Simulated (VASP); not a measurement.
**Single-point calculation, with input and output: C**

System: C (4 atoms in the cell).
Method: Kohn-Sham DFT of a periodic cell, LDA, VASP PAW LDA potentials, recommended, no spin polarisation (VASP 6.6.1).

The structure derives from an entry of the Crystallography Open Database. It belongs to a series of runs on one base structure; here: cell and atoms relaxed tightly for response.

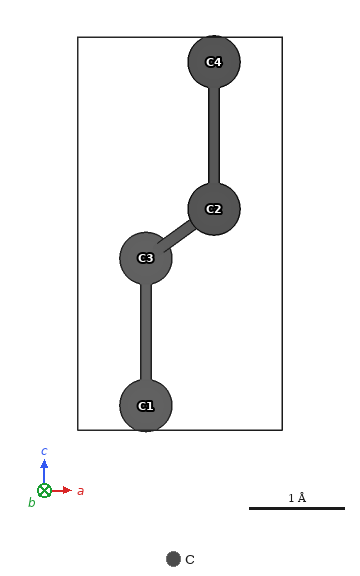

The input geometry (ball-and-stick view of the cell of the calculation, along the b axis; atoms are numbered from 1 in the order of the input).

## INCAR
```
SYSTEM = C
PREC = Accurate ; ENCUT = 520
EDIFF = 1E-6 ; ISMEAR = 0
SIGMA = 0.01 ; LREAL = .FALSE.
LASPH = .TRUE. ; NELM = 100
ALGO = Normal ; ISIF = 2
LWAVE = .FALSE. ; LCHARG = .TRUE.
GGA = CA ; LELF = .TRUE.
LVHAR = .TRUE. ; NBANDS = 16
```

## KPOINTS
```
regular mesh
0
G
  12 12 6
  0 0 0
```

## POSCAR
```
C
1.0
    2.4832610743      0.0000000000      0.0000000000
   -1.2416305371      2.1505671746      0.0000000000
    0.0000000000      0.0000000000      4.1363144109
C
4
Direct
    0.3333333333      0.6666666667      0.0628352377
    0.6666666667      0.3333333333      0.5628352377
    0.3333333333      0.6666666667      0.4371647623
    0.6666666667      0.3333333333      0.9371647623
```

Hardware: 1 thread of Intel Xeon @ 2.90GHz (Ice Lake), 360 GiB of memory available, shared host.

Run as:
```bash
cat potpaw_LDA.64/C/POTCAR > POTCAR
mpirun -np 1 vasp_std > vasp.out
```

## OSZICAR
```
N       E                     dE             d eps       ncg     rms          rms(c)
DAV:   1     0.163208925171E+02    0.16321E+02   -0.83390E+03  2432   0.977E+02
DAV:   2    -0.403569553401E+02   -0.56678E+02   -0.52544E+02  3504   0.189E+02
DAV:   3    -0.421178745008E+02   -0.17609E+01   -0.17551E+01  3024   0.281E+01
DAV:   4    -0.421246817627E+02   -0.68073E-02   -0.68059E-02  3040   0.221E+00
DAV:   5    -0.421247187624E+02   -0.37000E-04   -0.36999E-04  2992   0.141E-01    0.833E+00
DAV:   6    -0.408388262814E+02    0.12859E+01   -0.81718E-01  2768   0.561E+00    0.484E+00
DAV:   7    -0.403910347951E+02    0.44779E+00   -0.92002E-01  3104   0.611E+00    0.106E+00
DAV:   8    -0.403901852119E+02    0.84958E-03   -0.18542E-02  2576   0.929E-01    0.497E-02
DAV:   9    -0.403901474248E+02    0.37787E-04   -0.10595E-04  3056   0.812E-02    0.285E-02
DAV:  10    -0.403901512174E+02   -0.37926E-05   -0.66551E-06  3056   0.191E-02    0.662E-03
DAV:  11    -0.403901510269E+02    0.19052E-06   -0.59492E-07  1992   0.506E-03
   1 F= -.40390151E+02 E0= -.40390151E+02  d E =-.788688E-74
```

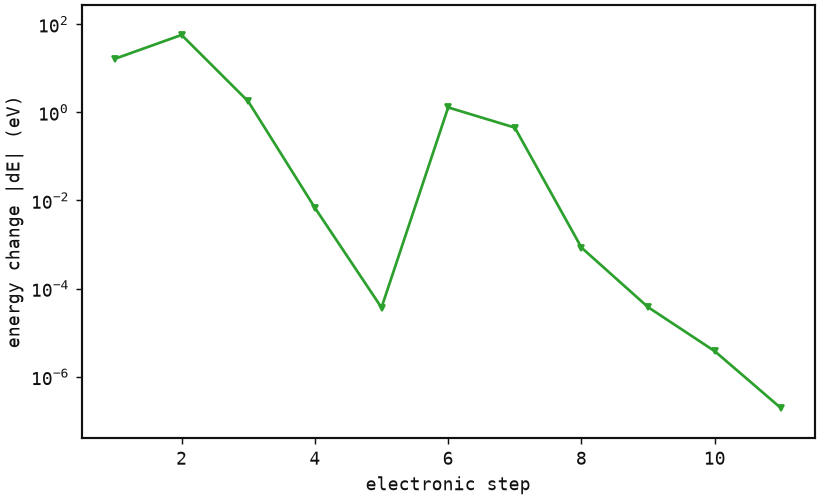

Convergence of the self-consistent field: energy change |dE| against the electronic step. It takes 11 electronic steps. The density is held fixed in the first few steps, and dE rises again when its update begins.

## Parts of OUTCAR
```
SYSTEM = C
   PREC = Accurate
   ENCUT = 520
   EDIFF = 1E-6
   ISMEAR = 0
   LREAL = .FALSE.
   LASPH = .TRUE.
   NELM = 100
   ISIF = 2
   GGA = CA

 ion  position               nearest neighbor table
   1  0.333  0.667  0.063-   4 1.53   4 1.53   4 1.53   3 1.55
   2  0.667  0.333  0.563-   3 1.53   3 1.53   3 1.53   4 1.55
   3  0.333  0.667  0.437-   2 1.53   2 1.53   2 1.53   1 1.55
   4  0.667  0.333  0.937-   1 1.53   1 1.53   1 1.53   2 1.55

  LATTYP: Found a hexagonal cell.
 ALAT       =     2.4832610743
 C/A-ratio  =     1.6656784314

  Lattice vectors:

 A1 = (   2.4832610743,   0.0000000000,   0.0000000000)
 A2 = (  -1.2416305371,   2.1505671746,   0.0000000000)
 A3 = (   0.0000000000,   0.0000000000,   4.1363144109)

Analysis of symmetry for initial positions (statically):
=====================================================================
 Subroutine PRICEL returns:
 Original cell was already a primitive cell.

 Routine SETGRP: Setting up the symmetry group for a
 hexagonal supercell.

 Subroutine GETGRP returns: Found 24 space group operations
 (whereof 12 operations were pure point group operations)
 out of a pool of 24 trial point group operations.

The static configuration has the point symmetry D_3d.
 The point group associated with its full space group is D_6h.

Analysis of symmetry for dynamics (positions and initial velocities):
=====================================================================
 Subroutine PRICEL returns:
 Original cell was already a primitive cell.

 Routine SETGRP: Setting up the symmetry group for a
 hexagonal supercell.

 Subroutine GETGRP returns: Found 24 space group operations
 (whereof 12 operations were pure point group operations)
 out of a pool of 24 trial point group operations.

The dynamic configuration has the point symmetry D_3d.
 The point group associated with its full space group is D_6h.

 Subroutine INISYM returns: Found 24 space group operations
 (whereof 12 operations are pure point group operations),
 and found     1 'primitive' translations

----------------------------------------------------------------------------------------

                                     Primitive cell

  volume of cell :      22.0897

  direct lattice vectors                    reciprocal lattice vectors
     2.483261074  0.000000000  0.000000000     0.402696281  0.232496806  0.000000000
    -1.241630537  2.150567175  0.000000000     0.000000000  0.464993613  0.000000000
     0.000000000  0.000000000  4.136314411     0.000000000  0.000000000  0.241761119

  length of vectors
     2.483261074  2.483261074  4.136314411     0.464993613  0.464993613  0.241761119

  position of ions in fractional coordinates (direct lattice)
     0.333333333  0.666666667  0.062835238
     0.666666667  0.333333333  0.562835238
     0.333333333  0.666666667  0.437164762
     0.666666667  0.333333333  0.937164762

  ion indices of the primitive-cell ions
   primitive index   ion index
                 1           1
                 2           2
                 3           3
                 4           4

----------------------------------------------------------------------------------------

 KPOINTS: regular mesh

Automatic generation of k-mesh.
 Grid dimensions read from file:
 generate k-points for:   12   12    6

 Generating k-lattice:

  Cartesian coordinates                     Fractional coordinates (reciprocal lattice)
     0.033558023  0.019374734  0.000000000     0.083333333  0.000000000  0.000000000
     0.000000000  0.038749468  0.000000000     0.000000000  0.083333333  0.000000000
     0.000000000  0.000000000  0.040293520     0.000000000  0.000000000  0.166666667

  Length of vectors
     0.038749468  0.038749468  0.040293520

  Shift w.r.t. Gamma in fractional coordinates (k-lattice)
     0.000000000  0.000000000  0.000000000

 Subroutine IBZKPT returns following result:
 ===========================================

 Found     76 irreducible k-points:

 Following reciprocal coordinates:
            Coordinates               Weight
  0.000000  0.000000  0.000000      1.000000
  0.083333  0.000000  0.000000      6.000000
  0.166667  0.000000  0.000000      6.000000
  0.250000  0.000000  0.000000      6.000000
  0.333333  0.000000  0.000000      6.000000
  0.416667  0.000000  0.000000      6.000000
  0.500000  0.000000  0.000000      3.000000
  0.083333  0.083333  0.000000      6.000000
  0.166667  0.083333  0.000000     12.000000
  0.250000  0.083333  0.000000     12.000000
  0.333333  0.083333  0.000000     12.000000
  0.416667  0.083333  0.000000     12.000000
  0.166667  0.166667  0.000000      6.000000
  0.250000  0.166667  0.000000     12.000000
  0.333333  0.166667  0.000000     12.000000
  0.416667  0.166667  0.000000      6.000000
  0.250000  0.250000  0.000000      6.000000
  0.333333  0.250000  0.000000     12.000000
  0.333333  0.333333  0.000000      2.000000
  0.000000  0.000000  0.166667      2.000000
  0.083333  0.000000  0.166667     12.000000
  0.166667  0.000000  0.166667     12.000000
  0.250000  0.000000  0.166667     12.000000
  0.333333  0.000000  0.166667     12.000000
 [... further k-points ...]
   k-points           NKPTS =     76   k-points in BZ     NKDIM =     76   number of bands    NBANDS=     16
   number of dos      NEDOS =    301   number of ions     NIONS =      4
   total plane-waves  NPLWV =  10368
   dimension x,y,z NGX =    18 NGY =   18 NGZ =   32
   dimension x,y,z NGXF=    36 NGYF=   36 NGZF=   64
   ions per type =               4
   NGX,Y,Z   is equivalent  to a cutoff of  12.05, 12.05, 12.86 a.u.
   NGXF,Y,Z  is equivalent  to a cutoff of  24.10, 24.10, 25.72 a.u.
 SYSTEM =  C
   PREC   = accura    normal or accurate (medium, high low for compatibility)
   ISTART =      0    job   : 0-new  1-cont  2-samecut
   ICHARG =      2    charge: 1-file 2-atom 10-const
   ISPIN  =      1    spin polarized calculation?
   LNONCOLLINEAR =      F non collinear calculations
   LSORBIT =      F    spin-orbit coupling
   LASPH  =      T    aspherical Exc in radial PAW
   ENCUT  =  520.0 eV  38.22 Ry    6.18 a.u.   4.62  4.62  7.69*2*pi/ulx,y,z
   NELM   =    100;   NELMIN=  2; NELMDL= -5     # of ELM steps
   EDIFF  = 0.1E-05   stopping-criterion for ELM
   LREAL  =      F    real-space projection
   EDIFFG = 0.1E-04   stopping-criterion for IOM
   NSW    =      0    number of steps for IOM
   IBRION =     -1    ionic relax: 0-MD 1-quasi-New 2-CG
   NFREE  =      0    steps in history (QN), initial steepest desc. (CG)
   ISIF   =      2    stress and relaxation
   ISYM   =      2    0-nonsym 1-usesym 2-fastsym
   POTIM  = 0.5000    time-step for ionic-motion
   TEBEG  =    0.0;   TEEND  =   0.0 temperature during run
   PSTRESS=    0.0 pullay stress
   NELECT =      16.0000    total number of electrons
   NUPDOWN=      -1.0000    fix difference up-down
   EMIN   =  10.00;   EMAX   =-10.00  energy-range for DOS
   EFERMI =   0.00;   METHOD = LEGACY
   ISMEAR =     0;   SIGMA  =   0.01  broadening in eV -4-tet -1-fermi 0-gaus
   EFERMI_NEDOS =   21; number of points for ismear=-14 and -15
   IALGO  =     38    algorithm
   IMIX   =      4    mixing-type and parameters
     AMIX     =   0.40;   BMIX     =  1.00
     AMIX_MAG =   1.60;   BMIX_MAG =  1.00
  volume/ion in A,a.u.               =       5.52        37.27
  Fermi-wavevector in a.u.,A,eV,Ry     =   1.470230  2.778331 29.410017  2.161575
  Thomas-Fermi vector in A             =   2.585512
   LORBIT       =      0    0 simple, 1 ext, 2 COOP (PROOUT), +10 PAW based schemes
   GGA     = CA    functional components
   LHFCALC =     F    Hartree Fock is set to
   AEXX    =    0.0000 exact exchange contribution
   IVDW    =     0    specifies the selected vdW correction
   LEPSILON=     F    determine dielectric tensor
   LRPA    =     F    only Hartree local field effects (RPA)
 non-spin polarized calculation
 Gauss-broadening in eV      SIGMA  =   0.01
  energy-cutoff  :      520.00
  volume of cell :       22.09
 maximum number of plane-waves:       610
   NGX =  9   NGY =  9   NGZ = 15

 number of electron      15.9999992 magnetization

 Free energy of the ion-electron system (eV)
  ---------------------------------------------------
  ext. energy  EPLUGINS =         0.00000000
  ---------------------------------------------------
  free energy    TOTEN  =       -40.39015103 eV

  energy without entropy =      -40.39015103  energy(sigma->0) =      -40.39015103

 E-fermi :  10.5503     XC(G=0): -13.6235     alpha+bet :-18.4585

 val. band max:       10.4240489301   @ k =   0.0000   0.0000   0.0000
 cond. band min:      13.4319186809   @ k =   0.3333   0.3333   0.0000
 fundamental gap:      3.0078697508
 Fermi energy:        10.5502954429

 k-point     1 :       0.0000    0.0000    0.0000
  band No.  band energies     occupation
      1     -11.5806      2.00000
      2      -5.8018      2.00000
      3      -3.5745      2.00000
      4       7.2747      2.00000
      5       7.2747      2.00000
      6       9.9029      2.00000
      7      10.4240      2.00000
      8      10.4240      2.00000
      9      15.3932      0.00000
     10      15.3932      0.00000
     11      15.7719      0.00000
     12      19.0609      0.00000
     13      20.0481      0.00000
     14      20.0481      0.00000
     15      25.4679      0.00000
     16      28.0859      0.00000

 k-point     2 :       0.0833    0.0000    0.0000
  band No.  band energies     occupation
      1     -11.4049      2.00000
      2      -5.6452      2.00000
      3      -3.4073      2.00000
      4       6.4185      2.00000
      5       6.9084      2.00000
      6       9.6434      2.00000
      7       9.6968      2.00000
      8      10.1006      2.00000
      9      15.5030      0.00000
     10      15.8646      0.00000
     11      16.0878      0.00000
     12      19.5742      0.00000
     13      20.2070      0.00000
     14      20.6075      0.00000
     15      25.6358      0.00000
     16      27.6232      0.00000

 k-point     3 :       0.1667    0.0000    0.0000
  band No.  band energies     occupation
      1     -10.8795      2.00000
      2      -5.1770      2.00000
      3      -2.9159      2.00000
      4       4.3951      2.00000
      5       6.0757      2.00000
      6       7.9882      2.00000
      7       8.9238      2.00000
      8       9.3464      2.00000
      9      15.5332      0.00000
     10      16.7256      0.00000
     11      16.9130      0.00000
     12      20.5625      0.00000
     13      20.6875      0.00000
     14      22.0266      0.00000
     15      25.5253      0.00000
     16      26.1354      0.00000

 k-point     4 :       0.2500    0.0000    0.0000
  band No.  band energies     occupation
      1     -10.0109      2.00000
      2      -4.4018      2.00000
      3      -2.1447      2.00000
      4       1.9754      2.00000
      5       5.1762      2.00000
      6       5.8993      2.00000
      7       7.8168      2.00000
      8       8.5117      2.00000
      9      15.3921      0.00000
     10      17.4191      0.00000
     11      17.9031      0.00000
     12      20.6867      0.00000
     13      20.9232      0.00000
     14      23.8192      0.00000
     15      25.2207      0.00000
     16      26.2613      0.00000

 k-point     5 :       0.3333    0.0000    0.0000
  band No.  band energies     occupation
      1      -8.8149      2.00000
      2      -3.3309      2.00000
      3      -1.4712      2.00000
      4      -0.1211      2.00000
      5       3.7481      2.00000
      6       4.4380      2.00000
      7       6.4336      2.00000
      8       7.8167      2.00000
      9      15.1913      0.00000
     10      18.1013      0.00000
     11      18.4793      0.00000
     12      19.5162      0.00000
     13      21.2489      0.00000
     14      25.1928      0.00000
     15      25.5265      0.00000
     16      26.8775      0.00000

 [... the levels of 18 k-points are left out ...]

 k-point    24 :       0.3333    0.0000    0.1667
  band No.  band energies     occupation
      1      -8.6291      2.00000
      2      -4.4289      2.00000
      3      -0.7583      2.00000
      4       0.6727      2.00000
      5       3.1246      2.00000
      6       4.6025      2.00000
      7       6.7059      2.00000
      8       7.4837      2.00000
      9      15.2381      0.00000
     10      17.5331      0.00000
     11      18.7885      0.00000
     12      19.0333      0.00000
     13      22.5409      0.00000
     14      23.4288      0.00000
     15      25.0762      0.00000
     16      27.6591      0.00000

 [... further k-points ...]

------------------------ aborting loop because EDIFF is reached ----------------------------------------

  FORCE on cell =-STRESS in cart. coord.  units (eV):
  Direction    XX          YY          ZZ          XY          YZ          ZX
  --------------------------------------------------------------------------------------
  -------------------------------------------------------------------------------------
  Total        0.2236404      0.2236404      0.2135242      0.0000000      0.0000000     -0.0000000
  in kB       16.2207898     16.2207898     15.4870521      0.0000000      0.0000000     -0.0000000
  external PRESSURE =      15.9762106 kB  Pullay stress =       0.0000000 kB

 VOLUME and BASIS-vectors are now :
 -----------------------------------------------------------------------------
  energy-cutoff  :      520.00
  volume of cell :       22.09
      direct lattice vectors                 reciprocal lattice vectors
     2.483261074  0.000000000  0.000000000     0.402696281  0.232496806  0.000000000
    -1.241630537  2.150567175  0.000000000     0.000000000  0.464993613  0.000000000
     0.000000000  0.000000000  4.136314411     0.000000000  0.000000000  0.241761119

 POSITION                                       TOTAL-FORCE (eV/Angst)
 -----------------------------------------------------------------------------------
     -0.00000      1.43371      0.25991         0.000000      0.000000      0.003494
      1.24163      0.71686      2.32806         0.000000     -0.000000      0.003494
     -0.00000      1.43371      1.80825        -0.000000      0.000000     -0.003494
      1.24163      0.71686      3.87641        -0.000000     -0.000000     -0.003494
 -----------------------------------------------------------------------------------
    total drift:                               -0.000000      0.000000      0.000000

  FREE ENERGIE OF THE ION-ELECTRON SYSTEM (eV)
  ---------------------------------------------------
  free  energy   TOTEN  =       -40.3901510269 eV

  energy  without entropy=      -40.3901510269  energy(sigma->0) =      -40.39015103
```

## CONTCAR
```
C
   1.00000000000000
     2.4832610743000001    0.0000000000000000    0.0000000000000000
    -1.2416305371000000    2.1505671745999999    0.0000000000000000
     0.0000000000000000    0.0000000000000000    4.1363144108999998
  C
     4
Direct
     0.3333333332999970    0.6666666667000030    0.0628352376999999
     0.6666666667000030    0.3333333332999970    0.5628352376999999
     0.3333333332999970    0.6666666667000030    0.4371647623000001
     0.6666666667000030    0.3333333332999970    0.9371647623000001

  0.00000000E+00  0.00000000E+00  0.00000000E+00
  0.00000000E+00  0.00000000E+00  0.00000000E+00
  0.00000000E+00  0.00000000E+00  0.00000000E+00
  0.00000000E+00  0.00000000E+00  0.00000000E+00
```

## Summary

| quantity | value |
| --- | --- |
| outcome | converged |
| space group (tolerance 0.01 Å) | P6₃/mmc (194) |
| electrons treated | 16 |
| free energy | −40.3902 eV |
| Fermi energy | 10.550 eV |
| gap on the k-point mesh | 3.01 eV |
| pressure | 1.60 GPa |
| largest force (length of the vector) | 0.003 eV/Å |
| wall time | 26 s |
| peak memory | 0.13 GiB |

## Remarks

Points of doubt noted for this run: lda forms differ.
